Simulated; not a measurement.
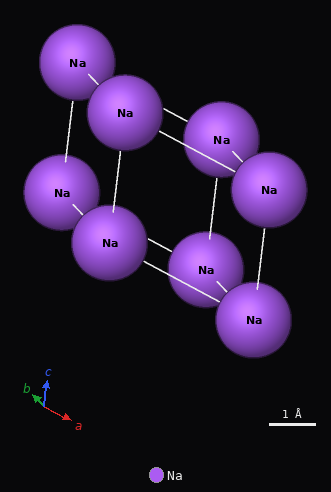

Figure 1. The input geometry (spheres-only view of the cell of the calculation, seen slightly off an axis).

Run report: Na, single-point calculation

System: Na (1 atom in the cell).
Method: DFT LDA, scalar-relativistic, plane waves, PAW, no spin polarisation.

The structure derives from an entry of the Crystallography Open Database. It belongs to a series of runs on one base structure; here: strain -0.015 along x and y, -0.030 along z, atoms carried along.

## Input
```yaml
crystal:
  lattice:
    - [-2.0857375, 2.0857375, 2.053975]
    - [2.0857375, -2.0857375, 2.053975]
    - [2.0857375, 2.0857375, -2.053975]
  atoms:
    - { symbol: Na, position: [0.0, 0.0, 0.0] }
basis:
  ecutwfc: 420
kpoints:
  mp_grid: { grid: [16, 16, 16] }
hamiltonian:
  xc: lda
scf:
  occupations: { method: gaussian, width: 0.15 }
output:
  forces: true
  stress: true
  eigenvalues: true
```

Run on 1 thread of an Arm (aarch64) CPU, shared host.

Run as:
```bash
dft run input.yaml --threads 1 --pin off --max-ram 1228MiB --backend cpu --events-out ev --progress --plain --runs-dir out
```

## What the program printed
```
Engine: dft, aarch64-unknown-linux-gnu
Pseudopotentials: kind: paw
Pseudopotential: Na, paw, valence charge 9, recommended cutoff 420 eV (normal), Na.paw
Functional definition: SPW92
  exchange = slater_x
  correlation = pw_c
Crystal: 1 atoms, lattice volume = 35.742 Å³
Basis set: ecut = 420 eV, 683 PW (Γ)
Bands: 9, of which v1, the nominal top of the filled ones, is band 5 counted from 1 (4 counted from 0)
Symmetry: 16 space group operations
Space group: I4/mmm (ITA 139), of the structure as read, at distance tolerance 3.3e-5 Å
k-points: 349 of 4096
Non-local potential: Na, projectors of the file, l = 0: 3, l = 1: 2, l = 2: 1
PAW form: soft (Blöchl's): semilocal exchange-correlation on the pseudo side does not see the compensation charge
PAW frozen core: Na, regenerated for the run's functional, and the local potential with it (the file was generated under x = pbe(κ = 0.804, μ = 0.2195149727645171), c = pbe(β = 0.06672455060314922))
PAW one-centre angular grid: Na, 110 points (default); XC on 64 Gauss nodes
Initial density: superposition of atomic densities (neutral atoms: chi_scale 0, normalization atom), corrected by the library's trained network
Initial wavefunctions: pseudopotential atomic-orbital guess
Functional: x = slater, c = lda
SCF iter   1: F=—  HF=-1466.609685 eV  |F-HF|=—  |Δ(HF+E_count)|=         —  Δρ=5.32e-3  dr2=4.14e-3  ethr=1.77e-3  ⟨swp⟩=5.0  Hψ=19883  notcnv=0
preconditioner: auto → Kerker (q_TF=auto, 2.168 Å⁻¹)  [metal: Δε(μ)=0.022 eV  Ē_g=8.018 eV  σ=0.150 eV  W_gap=0.08  n_scr=12 (ndim 8)  ℏωp=6.2 eV  f_vac=0.000  D(μ)=0.44/eV (n_scr^D=0)]
SCF iter   2: F=—  HF=-1466.606244 eV  |F-HF|=—  |Δ(HF+E_count)|=   3.44e-3  Δρ=1.46e-3  dr2=3.65e-4  ethr=4.60e-5  ⟨swp⟩=2.3  Hψ=7498  notcnv=0
SCF iter   3: F=—  HF=-1466.606124 eV  |F-HF|=—  |Δ(HF+E_count)|=   1.20e-4  Δρ=2.28e-4  dr2=1.35e-5  ethr=4.05e-6  ⟨swp⟩=2.1  Hψ=4528  notcnv=0
SCF iter   4: F=—  HF=-1466.606142 eV  |F-HF|=—  |Δ(HF+E_count)|=   1.78e-5  Δρ=5.74e-5  dr2=7.09e-7  ethr=1.50e-7  ⟨swp⟩=2.0  Hψ=4145  notcnv=0
SCF iter   5: F=—  HF=-1466.606142 eV  |F-HF|=—  |Δ(HF+E_count)|=   1.47e-7  Δρ=1.96e-5  dr2=1.06e-7  ethr=7.88e-9  ⟨swp⟩=2.0  Hψ=4608  notcnv=0
SCF iter   6: F=-1466.606142 eV  HF=-1466.606142 eV  |F-HF|=6.53e-10  |Δ(HF+E_count)|=   6.57e-9  Δρ=2.54e-6  dr2=4.26e-9  ethr=1.11e-9  ⟨swp⟩=5.2  Hψ=13993  notcnv=0
SCF 1 converged in 6 iterations: F = -1466.606142 eV  dr2 = 4.26e-9
  greatest PAW one-centre occupation: 0.999 electrons in one spin orbital (limit 2), on the Na atom at site 0 (counted from 0), in its partial waves of l = 0
```

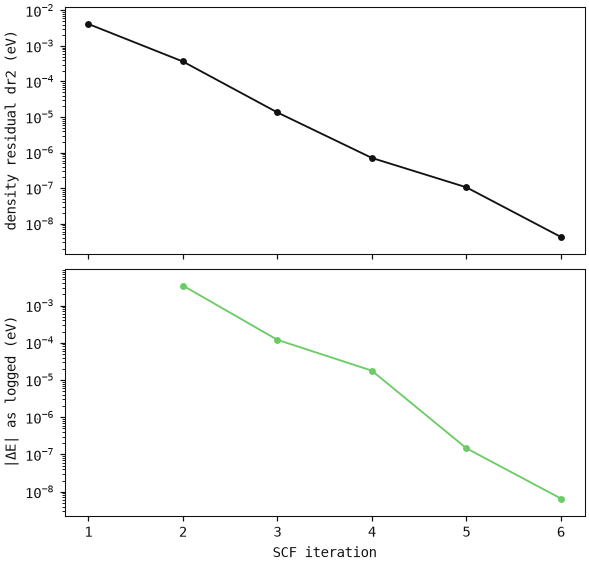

Figure 2. Convergence of the self-consistent field: density residual dr2 and size of the energy change against the SCF iteration. The residual falls at every step.

```
SCF converged after 6 iterations
Free energy (F): -1466.606142 eV
Harris-Foulkes:  -1466.606142 eV  (|F-HF|=6.53e-10)
Internal energy: -1466.601163 eV  (E = F + TS)
E sigma→0 (E₀):  -1466.603653 eV
Entropy (-TS):   -0.004980 eV (-4.980 meV/atom)
Fermi energy:    1.722520 eV
--- Per-component energies (eV) ---
  E_band       = -240.455647
  E_kinetic    = 120.077696
  E_local      = -1431.949669  (includes V_loc(G=0)·N_el)
  E_nonlocal   = 116.619077
  E_hartree    = 521.908789
  E_xc         = -37.338315
  E_vxc        = -48.582846  (∫ρ·V_xc dr)
  E_paw        = -244.676274  (= ΣΔE_a)
  E_vpaw       = -40.435464  (= ΣTr[D̂ρ^β])
  E_aug_tail   = -0.000016  (compensation charges beyond the density's cutoff)
  E_ewald      = -511.383339
  E_core_change = 0.140890  (= ΣΔE_core)
  E_smearing   = -0.004980  (= −TS)
  E_closure    = 0.000000  (closes the sum)
  Σ components = -1466.606142   (vs F -1466.606142, Δ=0.00e0)
--- Forces (eV/Å), atoms counted from 1 ---
  atom   1  Na     0.00000000    -0.00000000     0.00000000
  max |Σ_I F_I| component: 2.00e-32 eV/Å
--- Stress (GPa, compression-positive) ---
       -0.577605      -0.000000      -0.000000
       -0.000000      -0.577605       0.000000
       -0.000000      -0.000000      -0.550030
  P = ⅓ Tr σ = -0.5684 GPa (-5.684 kbar)
--- Band table (eV; the first three rows and the last of 349) ---
  k-point 0: bands = ["-50.7289", "-23.2172", "-23.2171", "-23.2171", "-1.6339", "13.4443", "13.6799", "13.6799", "14.6042"]
  k-point 1: bands = ["-50.7288", "-23.2187", "-23.2177", "-23.2171", "-1.5641", "12.5327", "13.2458", "13.4044", "14.1076"]
  k-point 2: bands = ["-50.7286", "-23.2232", "-23.2191", "-23.2170", "-1.3553", "10.9098", "12.5173", "12.8838", "13.4679"]
  k-point 348: bands = ["-50.7243", "-23.2473", "-23.2473", "-23.2461", "6.3025", "6.4286", "6.6086", "6.6086", "6.8790"]
```

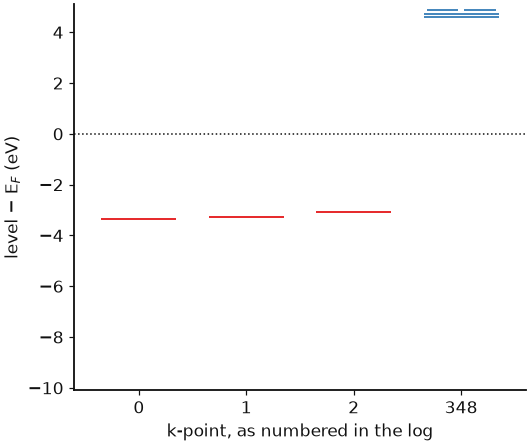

Figure 3. Kohn–Sham levels near the Fermi level (dotted) at the few k-points that the log prints; levels within 0.02 eV of each other stand side by side. The system is metallic on the full mesh.

## Key numbers

```csv
quantity,value
outcome,converged
space group (tolerance 0.01 Å),I4/mmm (139)
electrons treated,9
free energy,−1466.6061 eV
Fermi energy,1.723 eV
gap on the k-point mesh,none (metallic)
pressure,−0.57 GPa
largest force (length of the vector),under 0.001 eV/Å
wall time,5.1 s
peak memory,0.36 GiB
```
